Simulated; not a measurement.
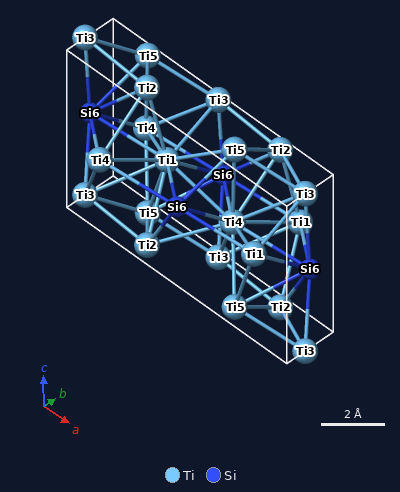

The structure (ball-and-stick view of the cell 2 times as large as that of the calculation, set on its symmetry axes, seen slightly off an axis; atoms are numbered from 1 in the order of the input). Near neighbours in the crystal (not all of them lie inside the picture): Ti has 3 Si at 2.91 to 2.95 Å and 9 Ti at 2.76 to 2.98 Å; Ti has 2 Si at 2.63 to 2.71 Å and 8 Ti at 2.67 to 2.89 Å; Si has 12 Ti at 2.63 to 2.95 Å.

Single-point calculation, with input and output: Ti$_{5}$Si

- system: Ti$_{5}$Si (C2, 6 atoms in the cell)
- method: DFT, PBE, plane waves, PAW, no spin polarisation

The structure derives from a Materials Project entry. Figures and captions count atoms from 1; the log counts them from 0 in places.

## Output
```
Engine: dft, x86_64-unknown-linux-gnu
Pseudopotentials: kind: paw
Pseudopotential: Ti, paw, valence charge 12, recommended cutoff 420 eV (normal), Ti.paw
Pseudopotential: Si, paw, valence charge 4, recommended cutoff 420 eV (normal), Si.paw
Functional definition: PBE
  parameter kappa = 0.804
  parameter beta = 0.06672455060314922
  exchange = pbe_x(kappa = kappa, mu = beta*pi^2/3)
  correlation = pbe_c(beta = beta)
Crystal: 6 atoms, lattice volume = 96.491 Å³
Basis set: ecut = 420 eV, 1895 PW (Γ), exchange–correlation on 72×72×72 points (8 copies of the dense FFT grid, shifted against one another)
Bands: 39, of which v1, the nominal top of the filled ones, is band 32 counted from 1 (31 counted from 0)
Symmetry: 2 space group operations
Space group: C2 (ITA 5), of the structure as read, at distance tolerance 4.6e-5 Å
k-points: 476 of 1728 (time reversal used)
Non-local potential: Ti, projectors of the file, l = 0: 3, l = 1: 2, l = 2: 3, l = 3: 1
Non-local potential: Si, projectors of the file, l = 0: 2, l = 1: 2, l = 2: 2
PAW form: soft (Blöchl's): semilocal exchange-correlation on the pseudo side does not see the compensation charge
PAW one-centre angular grid: Ti, 590 points (default); XC on 64 Gauss nodes
PAW one-centre angular grid: Si, 110 points (default); XC on 64 Gauss nodes
Initial density: superposition of atomic densities (neutral atoms: chi_scale 0, normalization atom), corrected by the library's trained network
Initial wavefunctions: pseudopotential atomic-orbital guess
Functional: x = pbe(κ = 0.804, μ = 0.2195149727645171), c = pbe(β = 0.06672455060314922)
SCF iter   1: F=—  HF=-13135.878589 eV  |F-HF|=—  |Δ(HF+E_count)|=         —  Δρ=7.73e-3  dr2=8.15e-2  ethr=1.77e-3  ⟨swp⟩=7.6  Hψ=80772  notcnv=0
preconditioner: auto → Kerker (q_TF=auto, 2.548 Å⁻¹)  [metal: Δε(μ)=0.001 eV  Ē_g=3.365 eV  σ=0.001 eV  W_gap=0.49  n_scr=26 (ndim 8)  ℏωp=18.5 eV  f_vac=0.000  D(μ)=7.20/eV (n_scr^D=68)]
SCF iter   2: F=—  HF=-13135.863656 eV  |F-HF|=—  |Δ(HF+E_count)|=   1.49e-2  S|Δr|=    0.00e0  Δρ=4.26e-3  dr2=2.80e-2  ethr=1.27e-4  ⟨swp⟩=2.0  Hψ=24893  notcnv=0  defer=859
preconditioner: auto → Resta (q_TF=auto, 2.548 Å⁻¹)  ε∞=31.6  [insulator: Δε(μ)=0.001 eV  Ē_g=3.350 eV  σ=0.001 eV  W_gap=0.56  n_scr=26 (ndim 8)  ℏωp=18.5 eV  f_vac=0.000  D(μ)=7.51/eV (n_scr^D=74)  ε∞_Penn≈31.6]
SCF iter   3: F=—  HF=-13135.856650 eV  |F-HF|=—  |Δ(HF+E_count)|=   7.01e-3  S|Δr|=    0.00e0  Δρ=6.38e-4  dr2=4.91e-4  ethr=4.37e-5  ⟨swp⟩=2.0  Hψ=25433  notcnv=0  defer=383
automatic band count: iteration 3 solves 38 bands in place of 39: the levels show a gap, and the empty bands left out lie too high to hold charge; the band table lists the bands solved (type scf.n_extra_bands for more)
SCF iter   4: F=—  HF=-13135.856532 eV  |F-HF|=—  |Δ(HF+E_count)|=   1.17e-4  S|Δr|=    0.00e0  Δρ=1.44e-4  dr2=2.27e-5  ethr=7.68e-7  ⟨swp⟩=9.0  Hψ=60199  notcnv=0  defer=859
automatic band count: iteration 4 solves 39 bands in place of 38: the levels no longer show a gap clear of their residuals, so the SCF keeps every band
SCF iter   5: F=—  HF=-13135.856528 eV  |F-HF|=—  |Δ(HF+E_count)|=   4.21e-6  S|Δr|=    0.00e0  Δρ=3.57e-5  dr2=1.13e-6  ethr=3.55e-8  ⟨swp⟩=2.0  Hψ=30000  notcnv=0  defer=860
SCF iter   6: F=-13135.856528 eV  HF=-13135.856528 eV  |F-HF|=1.79e-8  |Δ(HF+E_count)|=   3.40e-8  S|Δr|=    0.00e0  Δρ=9.12e-6  dr2=7.52e-8  ethr=1.56e-10  ⟨swp⟩=7.7  Hψ=76209  notcnv=0
SCF 1 converged in 6 iterations: F = -13135.856528 eV  dr2 = 7.52e-8
  greatest PAW one-centre occupation: 0.999 electrons in one spin orbital (limit 2), on the Ti atom at site 3 (counted from 0), in its partial waves of l = 0
SCF converged after 6 iterations
Stability not checked: this state was not tested for a lower state beside it, because cold or Methfessel-Paxton smearing, or corrected tetrahedra, fill the levels in a way that the test cannot read (fill_not_monotonic; see scf.lower_state_search)
Free energy (F): -13135.856528 eV
Harris-Foulkes:  -13135.856528 eV  (|F-HF|=1.79e-8)
Internal energy: -13135.856528 eV  (E = F + TS)
E sigma→0 (E₀):  -13135.856528 eV
Entropy (-TS):   -0.000001 eV (-0.000 meV/atom)
Fermi energy:    13.539144 eV
--- Per-component energies (eV) ---
  E_band       = -738.451573
  E_kinetic    = 1410.096594
  E_local      = -4283.233909  (includes V_loc(G=0)·N_el)
  E_nonlocal   = 66.169523
  E_hartree    = 1794.205523
  E_xc         = -545.867958
  E_vxc        = -661.046997  (∫ρ·V_xc dr)
  E_paw        = -5751.953435  (= ΣΔE_a)
  E_vpaw       = -858.850144  (= ΣTr[D̂ρ^β])
  E_aug_tail   = 0.000633  (compensation charges beyond the density's cutoff)
  E_ewald      = -5825.273499
  E_smearing   = -0.000001  (= −TS)
  E_closure    = 0.000000  (closes the sum)
  Σ components = -13135.856528   (vs F -13135.856528, Δ=0.00e0)
--- Forces (eV/Å), atoms counted from 1 ---
  atom   1  Ti     0.00327726     0.00094240     0.01172646
  atom   2  Ti    -0.00179163     0.00239528     0.00559188
  atom   3  Ti     0.00307207    -0.00532099    -0.00000000
  atom   4  Ti    -0.00245477    -0.00236699    -0.01172646
  atom   5  Ti    -0.00117856     0.00274924    -0.00559188
  atom   6  Si    -0.00092348     0.00159952     0.00000000
  max |Σ_I F_I| component: 1.53e-6 eV/Å
--- Stress (GPa, compression-positive) ---
        1.823796       1.140367       2.514086
        1.140367       0.507014       1.451508
        2.514086       1.451508       4.287004
  P = ⅓ Tr σ = 2.2059 GPa (22.059 kbar)
--- Band table (eV; the first three rows and the last of 476) ---
  k-point 0: bands = ["-43.1592", "-43.0824", "-42.9338", "-42.8082", "-42.8025", "-19.6804", "-19.5680", "-19.5459", "-19.5198", "-19.4794", "-19.4573", "-19.4523", "-19.2612", "-19.2458", "-19.0533", "-19.0531", "-18.9983", "-18.9740", "-18.7605", "-18.7372", "4.5385", "9.8834", "10.8030", "10.8708", "11.7636", "11.8262", "12.4080", "12.4221", "12.6007", "12.6193", "12.8354", "13.4148", "13.5035", "13.5802", "14.5911", "14.6293", "15.0730", "15.0757", "15.2787"]
  k-point 1: bands = ["-43.1577", "-43.0832", "-42.9325", "-42.8100", "-42.8030", "-19.6780", "-19.5701", "-19.5490", "-19.5198", "-19.5014", "-19.4389", "-19.4249", "-19.2613", "-19.2421", "-19.0696", "-19.0497", "-18.9976", "-18.9751", "-18.7688", "-18.7412", "4.5845", "9.8135", "10.7685", "10.8847", "11.6796", "11.9491", "12.2930", "12.3897", "12.5195", "12.6669", "12.8938", "13.4390", "13.5295", "13.6283", "14.5652", "14.6234", "15.0588", "15.1262", "15.2002"]
  k-point 2: bands = ["-43.1532", "-43.0857", "-42.9286", "-42.8157", "-42.8034", "-19.6725", "-19.5741", "-19.5552", "-19.5224", "-19.5133", "-19.4016", "-19.3833", "-19.2635", "-19.2310", "-19.0962", "-19.0541", "-18.9998", "-18.9793", "-18.7941", "-18.7502", "4.7156", "9.6041", "10.7982", "10.8936", "11.4639", "11.9878", "12.2608", "12.3153", "12.4243", "12.7103", "12.9849", "13.4126", "13.6533", "13.7448", "14.4966", "14.6532", "14.9300", "15.0971", "15.2625"]
  k-point 475: bands = ["-43.1341", "-43.0832", "-42.9587", "-42.8085", "-42.8027", "-19.6376", "-19.5917", "-19.5808", "-19.4534", "-19.3668", "-19.3603", "-19.3561", "-19.2730", "-19.2614", "-19.2066", "-19.0707", "-19.0672", "-19.0593", "-18.7691", "-18.7466", "5.5431", "8.5594", "10.2130", "10.2295", "11.4865", "11.7611", "12.0562", "12.1075", "12.7182", "12.9268", "12.9530", "13.4641", "13.7418", "13.8153", "14.4081", "14.8051", "14.8440", "15.1696", "15.1985"]
```

The run was set up as follows.

## Input file
```yaml
crystal:
  lattice:
    - [2.448270067, 1.4135093822, 4.3053963504]
    - [-2.5957555435, 1.4384584087, 4.3810950427]
    - [-0.0521362475, -2.967219447, 4.3810950427]
  atoms:
    - { symbol: Ti, position: [0.1522037248, 0.1508482667, 0.1476952936] }
    - { symbol: Ti, position: [0.6030984705, 0.396278239, 0.0010909744] }
    - { symbol: Ti, position: [0.0, 0.6040231935, 0.3959768065] }
    - { symbol: Ti, position: [0.8477962752, 0.8523047064, 0.8491517333] }
    - { symbol: Ti, position: [0.3969015295, -0.0010909744, 0.603721761] }
    - { symbol: Si, position: [0.5, 0.4976365689, 0.5023634311] }
kpoints:
  mp_grid: { grid: [12, 12, 12] }
hamiltonian:
  xc: pbe
scf:
  occupations: { method: cold, width: 0.001 }
output:
  forces: true
  eigenvalues: true
  stress: true
accuracy: low
```

Launched with:
```bash
dft run input.yaml --threads 1 --pin off --max-ram 2560MiB --backend cpu --events-out ev --progress --plain --runs-dir out
```

## Key numbers

```json
{"quantity": "outcome", "value": "converged"}
{"quantity": "space group (tolerance 0.01 Å)", "value": "C2 (5)"}
{"quantity": "electrons treated", "value": "64"}
{"quantity": "free energy", "value": "−13135.8565 eV"}
{"quantity": "Fermi energy", "value": "13.539 eV"}
{"quantity": "gap on the k-point mesh", "value": "none (metallic)"}
{"quantity": "pressure", "value": "2.21 GPa"}
{"quantity": "largest force (length of the vector)", "value": "0.012 eV/Å"}
{"quantity": "hardware", "value": "1 thread of AMD EPYC (Zen 5), 64 GiB of memory available, shared host"}
{"quantity": "wall time", "value": "63 s"}
{"quantity": "peak memory", "value": "1.4 GiB"}
```

Settings chosen away from the usual ones: scf.occupations.method set to cold (from gaussian); scf.occupations.width set to 0.001 (from 0.1); accuracy set to low; basis.ecutwfc removed. These settings are looser than, or depart from, a standard set-up, so the numbers are not reference values for this system. The input asks for low accuracy.
